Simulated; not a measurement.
# Run report: MoTe2, single-point calculation

- system: MoTe2 (3 atoms in the cell)
- method: DFT r2SCAN, scalar-relativistic, plane waves, PAW, no spin polarisation

The structure derives from a Materials Project entry. Figures and captions count atoms from 1; the log counts them from 0 in places.

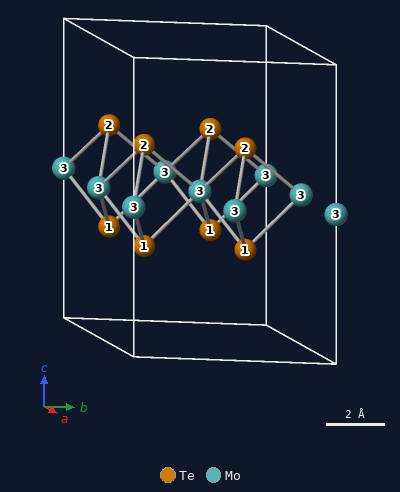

Fig. 1: The structure as given in the input (ball-and-stick view of the 2 × 2 repeat of the cell, with the vacuum cut short, seen slightly off an axis; atoms are numbered from 1 in the order of the input). An atom can appear more than once, as a periodic image. Near neighbours in the periodic cell (some may lie outside the picture): Te has 3 Mo at 2.73 Å; Mo has 6 Te at 2.73 Å.

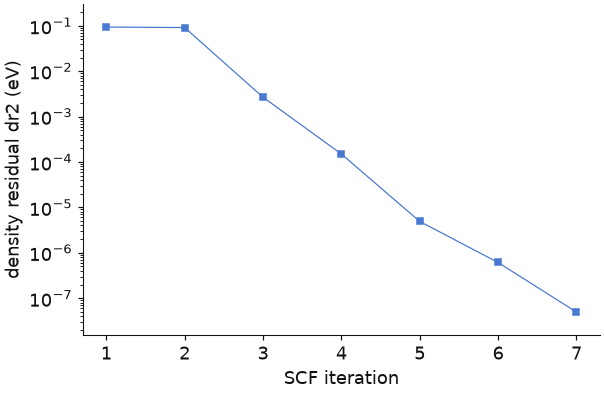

Fig. 2: Convergence of the self-consistent field: density residual dr2 against the SCF iteration. The residual falls at every step.

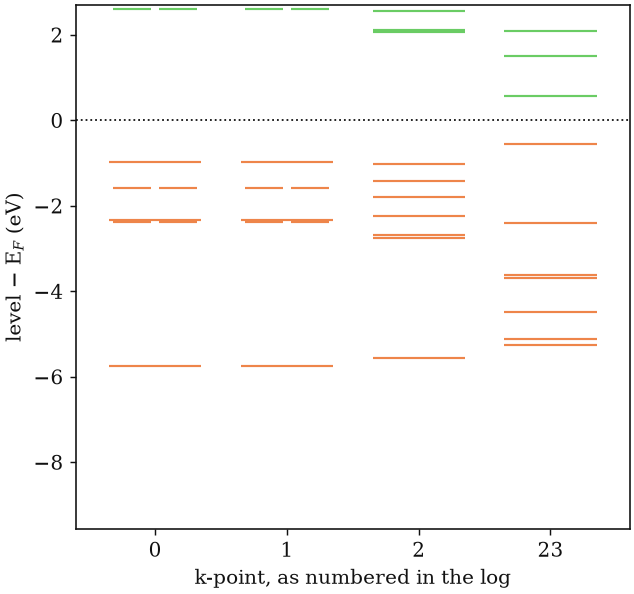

Fig. 3: Kohn–Sham levels near the Fermi level (dotted) at the few k-points that the log prints; levels within 0.02 eV of each other stand side by side. Among these points the highest filled and lowest empty levels are 1.12 eV apart, which is the gap on the mesh.

The input and output of the run follow.

Input file
```yaml
crystal:
  lattice:
    - [-3.560232814, 0.0, 0.0]
    - [-1.780116407, -3.0832520603, 0.0]
    - [0.0, 0.0, 17.52405782]
  atoms:
    - { symbol: Te, position: [0.3333333333, 0.3333333333, 0.89785545] }
    - { symbol: Te, position: [0.3333333333, 0.3333333333, 0.10214455] }
    - { symbol: Mo, position: [1.0, 1.0, 0.0] }
basis:
  ecutwfc: 500
kpoints:
  mp_grid: { grid: [9, 9, 2] }
hamiltonian:
  xc: r2scan
scf:
  occupations: { method: gaussian, width: 0.05 }
output:
  forces: true
  stress: true
  eigenvalues: true
```

Launch command:
```bash
dft run input.yaml --threads 2 --pin off --max-ram 5120MiB --backend cpu --events-out ev --progress --plain --runs-dir out
```

Output
```
Engine: dft, x86_64-unknown-linux-gnu
Pseudopotentials: kind: paw
Pseudopotential: Te, paw, valence charge 16, recommended cutoff 500 eV (meta_gga), Te.paw
Pseudopotential: Mo, paw, valence charge 14, recommended cutoff 500 eV (meta_gga), Mo.paw
Functional definition: r2SCAN
  parameter k0 = 0.174
  parameter k1 = 0.065
  parameter a1 = 4.9479
  exchange = r2scan_x(k0 = k0, k1 = k1, a1 = a1)
  correlation = r2scan_c
Crystal: 3 atoms, lattice volume = 192.363 Å³
Basis set: ecut = 500 eV, 4959 PW (Γ), exchange–correlation on 108×108×512 points (64 copies of the dense FFT grid, shifted against one another)
Bands: 28, of which v1, the nominal top of the filled ones, is band 23 counted from 1 (22 counted from 0)
Symmetry: 12 space group operations
Space group: P-6m2 (ITA 187), of the structure as read, at distance tolerance 5.8e-5 Å
k-points: 24 of 162 (time reversal used)
Non-local potential: Te, projectors of the file, l = 0: 2, l = 1: 2, l = 2: 2, l = 3: 2
Non-local potential: Mo, projectors of the file, l = 0: 3, l = 1: 2, l = 2: 2, l = 3: 1
PAW form: soft (Blöchl's): semilocal exchange-correlation on the pseudo side does not see the compensation charge
PAW frozen core: Te, regenerated for the run's functional (the file was generated under x = pbe(κ = 0.804, μ = 0.2195149727645171), c = pbe(β = 0.06672455060314922))
PAW frozen core: Mo, regenerated for the run's functional (the file was generated under x = pbe(κ = 0.804, μ = 0.2195149727645171), c = pbe(β = 0.06672455060314922))
PAW one-centre angular grid: Te, 590 points (default); XC on 160 Gauss nodes
PAW one-centre angular grid: Mo, 590 points (default); XC on 160 Gauss nodes
Initial density: superposition of atomic densities (neutral atoms: chi_scale 0, normalization atom), corrected by the library's trained network
Initial wavefunctions: pseudopotential atomic-orbital guess
Functional: x = r2scan, c = r2scan; τ floored in thin density (d = 2e-4 eV/Å³)
SCF iter   1: F=—  HF=-18958.063248 eV  |F-HF|=—  |Δ(HF+E_count)|=         —  Δρ=5.11e-3  dr2=9.38e-2  dr2_τ=1.94e-2  ethr=1.77e-3  ⟨swp⟩=9.6  Hψ=3457  notcnv=0
preconditioner: auto → Resta (q_TF=auto, 2.149 Å⁻¹)  ε∞=3.2  [insulator: Δε(μ)=1.116 eV  Ē_g=7.643 eV  σ=0.050 eV  W_gap=1.00  n_scr=28 (ndim 8)  ℏωp=11.4 eV  f_vac=0.584  D(μ)=0.00/eV (n_scr^D=0)  ε∞_Penn≈3.2  vacuum switching on, ρ_ref=4.2e-3 e/Å³]
SCF iter   2: F=—  HF=-18958.095221 eV  |F-HF|=—  |Δ(HF+E_count)|=   3.20e-2  Δρ=4.38e-3  dr2=9.14e-2  dr2_τ=9.81e-3  ethr=2.04e-4  ⟨swp⟩=3.0  Hψ=1246  notcnv=0  defer=24
SCF iter   3: F=—  HF=-18958.086403 eV  |F-HF|=—  |Δ(HF+E_count)|=   8.82e-3  Δρ=1.96e-3  dr2=2.67e-3  dr2_τ=1.94e-4  ethr=1.99e-4  ⟨swp⟩=2.0  Hψ=805  notcnv=0
automatic band count: iteration 3 solves 27 bands in place of 28: the levels show a gap, and the empty bands left out lie too high to hold charge; the band table lists the bands solved (type scf.n_extra_bands for more)
SCF iter   4: F=—  HF=-18958.091063 eV  |F-HF|=—  |Δ(HF+E_count)|=   4.66e-3  Δρ=2.49e-4  dr2=1.50e-4  dr2_τ=2.29e-5  ethr=5.80e-6  ⟨swp⟩=2.8  Hψ=1276  notcnv=0
SCF iter   5: F=—  HF=-18958.091079 eV  |F-HF|=—  |Δ(HF+E_count)|=   1.66e-5  Δρ=6.20e-5  dr2=4.90e-6  dr2_τ=7.57e-7  ethr=3.26e-7  ⟨swp⟩=3.3  Hψ=1330  notcnv=0
SCF iter   6: F=—  HF=-18958.091169 eV  |F-HF|=—  |Δ(HF+E_count)|=   8.97e-5  Δρ=1.94e-5  dr2=6.12e-7  dr2_τ=3.50e-8  ethr=1.06e-8  ⟨swp⟩=2.5  Hψ=996  notcnv=0
SCF iter   7: F=-18958.091171 eV  HF=-18958.091171 eV  |F-HF|=9.18e-8  |Δ(HF+E_count)|=   1.65e-6  Δρ=3.85e-6  dr2=4.95e-8  dr2_τ=1.25e-9  ethr=2.17e-10  ⟨swp⟩=8.0  Hψ=3109  notcnv=0
SCF 1 converged in 7 iterations: F = -18958.091171 eV  dr2 = 4.95e-8
  greatest PAW one-centre occupation: 0.997 electrons in one spin orbital (limit 2), on the Te atom at site 0 (counted from 0), in its partial waves of l = 2
SCF converged after 7 iterations
Free energy (F): -18958.091171 eV
Harris-Foulkes:  -18958.091171 eV  (|F-HF|=9.18e-8)
Internal energy: -18958.091171 eV  (E = F + TS)
E sigma→0 (E₀):  -18958.091171 eV
Fermi energy:    2.236247 eV
--- Per-component energies (eV) ---
  E_band       = -1092.860717
  E_kinetic    = 801.812935
  E_local      = -27253.292082  (includes V_loc(G=0)·N_el)
  E_nonlocal   = -476.823736
  E_hartree    = 13606.565244
  E_xc         = -408.739840
  E_vxc        = -479.461094  (∫ρ·V_xc dr)
  E_paw        = -12591.201074  (= ΣΔE_a)
  E_vpaw       = -928.946982  (= ΣTr[D̂ρ^β])
  E_aug_tail   = -0.000078  (compensation charges beyond the density's cutoff)
  E_vtau       = 30.745597  (kinetic-family band-sum trace: ∫τ·v_τ [+ j·A + Jᵃ·Aᵃ] dr)
  E_ewald      = 7363.238951
  E_core_change = 0.348507  (= ΣΔE_core)
  E_smearing   = -0.000000  (= −TS)
  E_closure    = -0.000000  (closes the sum)
  Σ components = -18958.091171   (vs F -18958.091171, Δ=0.00e0)
--- Forces (eV/Å), atoms counted from 1 ---
  atom   1  Te     0.00000000    -0.00000000     0.00713257
  atom   2  Te     0.00000000    -0.00000000    -0.00713257
  atom   3  Mo     0.00000000     0.00000000     0.00000000
  max |Σ_I F_I| component: 6.94e-18 eV/Å
--- Stress (GPa, compression-positive) ---
        0.011824       0.000000       0.000000
       -0.000000       0.011824       0.000000
        0.000000       0.000000      -0.021498
  P = ⅓ Tr σ = 0.0007 GPa (0.007 kbar)
--- Band table (eV; the first three rows and the last of 24) ---
  k-point 0: bands = ["-60.9888", "-35.7483", "-35.7483", "-35.7299", "-35.7299", "-35.6712", "-35.6712", "-35.6570", "-35.6570", "-35.6408", "-35.6300", "-34.3920", "-34.2699", "-34.2699", "-11.4309", "-10.3816", "-3.5049", "-0.1480", "-0.1480", "-0.0900", "0.6654", "0.6654", "1.2608", "4.8348", "4.8348", "5.1456", "5.1456"]
  k-point 1: bands = ["-60.9888", "-35.7483", "-35.7483", "-35.7299", "-35.7299", "-35.6712", "-35.6712", "-35.6570", "-35.6570", "-35.6408", "-35.6300", "-34.3919", "-34.2699", "-34.2699", "-11.4309", "-10.3816", "-3.5049", "-0.1480", "-0.1480", "-0.0900", "0.6654", "0.6654", "1.2608", "4.8348", "4.8348", "5.1456", "5.1456"]
  k-point 2: bands = ["-60.9878", "-35.7464", "-35.7455", "-35.7328", "-35.7275", "-35.6725", "-35.6718", "-35.6611", "-35.6573", "-35.6398", "-35.6287", "-34.3820", "-34.2864", "-34.2726", "-11.2569", "-10.2629", "-3.3202", "-0.5196", "-0.4507", "-0.0085", "0.4393", "0.8180", "1.2257", "4.2941", "4.3486", "4.7884", "4.9874"]
  k-point 23: bands = ["-60.9789", "-35.7588", "-35.7297", "-35.7182", "-35.7174", "-35.6953", "-35.6780", "-35.6628", "-35.6626", "-35.6358", "-35.6175", "-34.3899", "-34.3339", "-34.2991", "-9.0930", "-8.8169", "-3.0104", "-2.8878", "-2.2595", "-1.4579", "-1.3922", "-0.1683", "1.6741", "2.7984", "3.7526", "4.3221", "5.9501"]
```

Key numbers

- outcome: converged
- space group (tolerance 0.01 Å): P-6m2 (187)
- electrons treated: 46
- free energy: −18958.0912 eV
- Fermi energy: 2.236 eV
- gap on the k-point mesh: 1.12 eV
- pressure: 0.00 GPa
- largest force (length of the vector): 0.007 eV/Å
- hardware: 2 threads of Intel Xeon @ 2.50GHz (Skylake/Cascade Lake), 32 GiB of memory available, shared host
- wall time: 15 s (CPU time 28 s)
- peak memory: 0.86 GiB
